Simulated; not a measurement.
```xyz
14
Lattice="5.0732 0.0000 0.0000 0.0000 5.0732 0.0000 0.0000 0.0000 10.0377" Properties=species:S:1:pos:R:3 pbc="T T T"
Ta    0.0000    0.0000    1.8922
Ta    2.5366    2.5366    6.9111
Ta    0.0000    0.0000    8.1455
Ta    2.5366    2.5366    3.1267
O     0.0000    0.0000    0.0000
O     2.5366    2.5366    5.0189
O     3.8049    1.2683    2.5094
O     1.2683    3.8049    7.5283
O     1.2683    3.8049    2.5094
O     3.8049    1.2683    7.5283
O     1.2683    1.2683    7.5283
O     3.8049    3.8049    2.5094
O     1.2683    1.2683    2.5094
O     3.8049    3.8049    7.5283
```

Space group I4/mmm; a point of a scan over the structure, not its minimum; a structure from a database of computed crystals, not necessarily the ambient phase; changed on purpose from its base cell (shift of Ta1 along [0 0 1], its symmetry partners moved alike: -0.075 A in the relaxed cell; c/a of the conventional cell at fixed volume 1.9786); not relaxed (largest force 0.4 eV/Å); PAW files of the earlier set (soft_1).

Theory: DFT LDA, scalar-relativistic, plane waves, PAW.

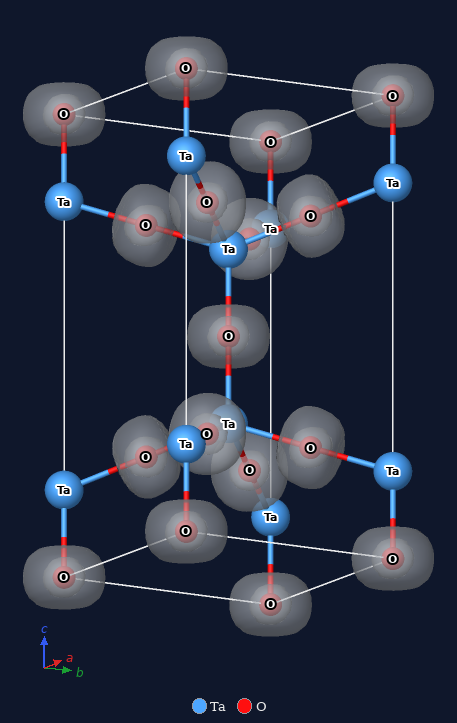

Ta₂O₅. Isosurface of the electron localisation function at 0.75 (grey), seen at an oblique angle. Only the valence region is drawn (cores and ρ < 0.01 e/Å³ removed). Sticks mark near contacts.

Question: Identify the bonds, lone pairs and shells in this picture.

Answer: The ELF exceeds this value in ten regions wrapped around O (the valence shell of each), counted in one cell of 14 atoms. Regions shared between cells count once. Profiles from the grid: Ta–O (1.89 Å): the ELF peaks at about 0.80 in the valence shell of O, 0.5 Å from its nucleus, and drops to about 0.25 between the two atoms: no localised pair shows between them.

Time and hardware: the LDA single point behind this (7 atoms in its input) took 26 s (wall time) on 2 threads of Arm Neoverse N1, with a peak memory of 0.57 GiB. Launch command: `dft run input.yaml --threads 2 --pin off --max-ram 4096MiB --backend cpu --events-out ev --progress --plain --runs-dir out`. The host was shared, so the time is rough. The program was a development build.
